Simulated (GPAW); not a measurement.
**Mg2Ge: plasmons and their dispersion**

Aim: the loss function of Mg2Ge against energy and momentum transfer, as electron energy-loss or inelastic X-ray scattering sees it. The cell comes from an older database entry, whose edges can differ from later determinations, mostly by under a per cent.

Calculated with GPAW 26.7.0; DFT, RPBE, plane-wave PAW (GPAW data sets), scalar-relativistic, RPA, finite momentum transfer.

The database entry behind the starting cell differs from later determinations by our own check (0.1 to 0.3 % short, probably kX units), so it need not match the best structure at ambient conditions.

## (1) The starting structure

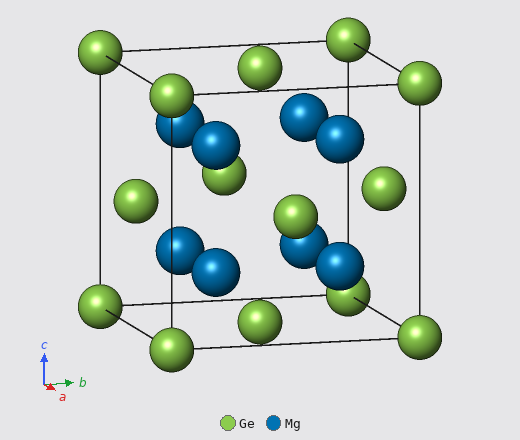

Start, viewed slightly off an axis; germanium green, magnesium blue. This picture shows the conventional cell, with its axes. Some periodic images of atoms are drawn too.

Structure file:

```
Ge Mg
1.0
     0.00000    3.18900    3.18900
     3.18900    0.00000    3.18900
     3.18900    3.18900    0.00000
Ge Mg
1 2
Direct
  0.00000 0.00000 0.00000
  0.75000 0.75000 0.75000
  0.25000 0.25000 0.25000
```

## (2) Bands for the response

The response needs many more empty bands than the density does.

This step: DFT, RPBE, plane-wave PAW (GPAW data sets), scalar-relativistic, bands at fixed density (GPAW 26.7.0).

The input, nscf.py:

```python
from ase.dft.bandgap import bandgap
from gpaw import GPAW, FermiDirac

calc = GPAW('gs.gpw').fixed_density(kpts={'size': (12, 12, 12), 'gamma': True}, nbands=37, convergence={'bands': 31},
                                    occupations=FermiDirac(0.05), txt='nscf.txt')
print('gap (eV)', bandgap(calc, output=None)[0])
print('direct gap (eV)', bandgap(calc, direct=True, output=None)[0])
calc.write('full.gpw', mode='all')
```

Run with:

```sh
> OMP_NUM_THREADS=1 python nscf.py
```

Numbers of over 12 decimals in the logs are rounded to 6 here.

The program printed:

```text
Diagonalizing LCAO Hamiltonian
Converting LCAO to pw mode
convergence criteria:
- Maximum integral of absolute [eigenst]ate change: 4e-08 eV^2 / valence electron
maximum number of iterations: 150

SCF iterations
|iter     |      energy | eigst |  dens |
|iter:   1||             | +2.91 |       |
|iter:   2||             | +2.01 |       |
|iter:   3||             | +0.65 |       |
[...]
|iter:  14||             | -6.57 |       |
|iter:  15||             | -7.16 |       |
|iter:  16||             | -7.68c|       |
SCF steps: 16
  __  _  _
 | _ |_)|_||  |
 |__||  | ||/\| - 26.7.0

Versions:
  Python: 3.12.14
  ASE:    3.29.0
  Numpy:  2.5.5
  Scipy:  1.18.1
  Libxc:  7.0.0

Input parameters:
  mode=PW(ecut=500.0),
  convergence={'bands': 31},
  gpts=array([24, 24, 24]),
  kpts=MonkhorstPack(size=(12, 12, 12), gamma=True),
  maxiter=150,
  nbands=37,
  occupations=Occupations(name='fermi-dirac', width=0.05, fixmagmom=False),
  parallel={},
  xc=XC(name='RPBE')

--- standard output ---
gap (eV) 0.148489
direct gap (eV) 1.179841
```

Run time: 95 s. Hardware: 1 thread of Arm Neoverse V2, shared host; peak memory 0.25 GiB.

## (3) Loss at finite momentum

At finite momentum transfer the loss function −Im 1/ε shows plasmons and single-particle transitions.

This step: DFT, RPBE, plane-wave PAW (GPAW data sets), scalar-relativistic, RPA, finite momentum transfer (GPAW 26.7.0).

The input, eels.py:

```python
import numpy as np
from gpaw.response.df import DielectricFunction

df = DielectricFunction('full.gpw', frequencies={'type': 'nonlinear', 'domega0': 0.03, 'omega2': 8},
                        ecut=80,
                        eta=0.2,
                        nbands=31,
                        txt='df.txt')
for i, q_c in enumerate([[0.0833333333, 0.0000000000, 0.0000000000], [0.1666666667, 0.0000000000, 0.0000000000], [0.3333333333, 0.0000000000, 0.0000000000], [0.5000000000, 0.0000000000, 0.0000000000], [0.7500000000, 0.0000000000, 0.0000000000], [1.0000000000, 0.0000000000, 0.0000000000]]):
    df.get_eels_spectrum(xc='RPA', q_c=np.array(q_c), filename=f'eels_{i}.csv')
```

Run with:

```sh
> OMP_NUM_THREADS=1 python eels.py
```

The program printed:

```text
Using integrator: PointIntegrator
NonLinearFrequencyDescriptor(from 0.000 to 98.221 eV, 539 points)
Nonperiodic BCs:  [False False False]
Using integrator: PointIntegrator
NonLinearFrequencyDescriptor(from 0.000 to 98.221 eV, 539 points)
Nonperiodic BCs:  [False False False]
Using integrator: PointIntegrator

Calculating chi0 body with:
    Ground state adapter containing:
    Number of spins: 1
    Number of kpoints: 1728
    Number of irreducible kpoints: 72
    Number of completely occupied states: 9
    Number of partially occupied states: 14

    Linear response parametrization:
    q_c: [0.0833333333, 0.0, 0.0]
    Number of frequency points: 539
    Planewave cutoff: 80.0
    Number of bands: 31
    Number of planewaves: 113
    Broadening (eta): 0.2

Integrating chi0 body.

Symmetries of q_c:
    Direct symmetries (Uq -> q): 6
    Indirect symmetries (TUq -> q): 0
In total 6 allowed symmetries.

364 groups of equivalent kpoints. 78.935185% reduction.

Integral kind: spectral function
```

Elapsed: 2.4 min, on 1 thread; peak memory 0.52 GiB.

Numbers from this step:

| Item | Value |
| --- | --- |
| centre of weight of the strongest loss peak in the window | 12.88 eV |

The loss function −Im 1/ε(q,E) has structure finer than the step of the table below, so its rows give means over 2 eV, whole bins alone (the curve runs from 0 to 19.0 eV). Peaks (eV: height): q = 0.14 Å⁻¹ 12.8: 5.49; q = 0.28 Å⁻¹ 12.9: 4.58; q = 0.57 Å⁻¹ 14.0: 2.86; q = 0.85 Å⁻¹ 16.1: 2.34.

The momentum lies along (-0.58, 0.58, 0.58); shown as far as the bands summed reach, 19 eV; sum at mesh points, not converged in k. Loss function −Im 1/ε(q,E) against energy loss; means over each step:

| energy loss (eV) | q = 0.14 Å⁻¹ | q = 0.28 Å⁻¹ | q = 0.57 Å⁻¹ | q = 0.85 Å⁻¹ | q = 1.28 Å⁻¹ |
| --- | --- | --- | --- | --- | --- |
| 2 | 0.0153 | 0.0141 | 0.0106 | 0.00947 | 0.0102 |
| 4 | 0.0642 | 0.0544 | 0.0386 | 0.0353 | 0.0546 |
| 6 | 0.129 | 0.119 | 0.106 | 0.114 | 0.150 |
| 8 | 0.230 | 0.226 | 0.202 | 0.196 | 0.195 |
| 10 | 0.568 | 0.539 | 0.513 | 0.438 | 0.272 |
| 12 | 3.06 | 2.62 | 1.41 | 0.752 | 0.424 |
| 14 | 2.76 | 2.90 | 2.67 | 1.33 | 0.499 |
| 16 | 1.03 | 1.16 | 1.83 | 2.12 | 0.790 |

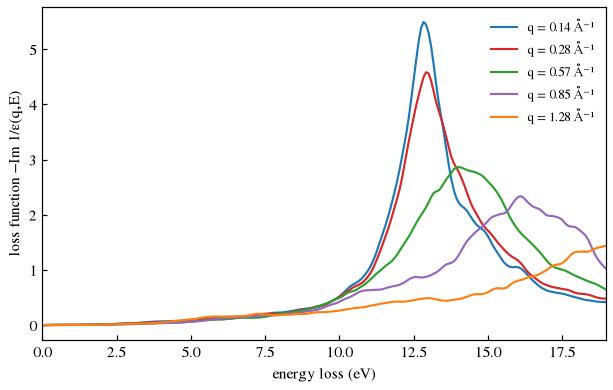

Loss function −Im 1/ε(q,E), plotted against energy loss.

## (4) What came out

```yaml
centre_of_weight_of_the_strongest_loss_peak_in_the_window: 12.9 eV
```

At q = 0.14 Å⁻¹ the loss function has distinct maxima near 12.9 eV. Loss at finite momentum: the centre of weight of the main loss peak, taken over the points above half height, moves from 12.9 eV at q = 0.14 Å⁻¹ to 14.3 eV at 0.57 Å⁻¹. Heights and fine structure depend on the k-mesh and the broadening typed. The window ends at 19 eV, and stronger loss can lie above it. 

[Machine, clock and banner lines and Python warnings are left out of the logs.]

[Logs are printed without paths, hosts, clocks, repeated set-up lines and the standing remarks that a program may print on its own settings, such as how far it seeks lower states.]

[Hosts, paths, dates, database ids (printed as entryN), source tags and the programs' standing remarks are cut or masked in the printed files.]
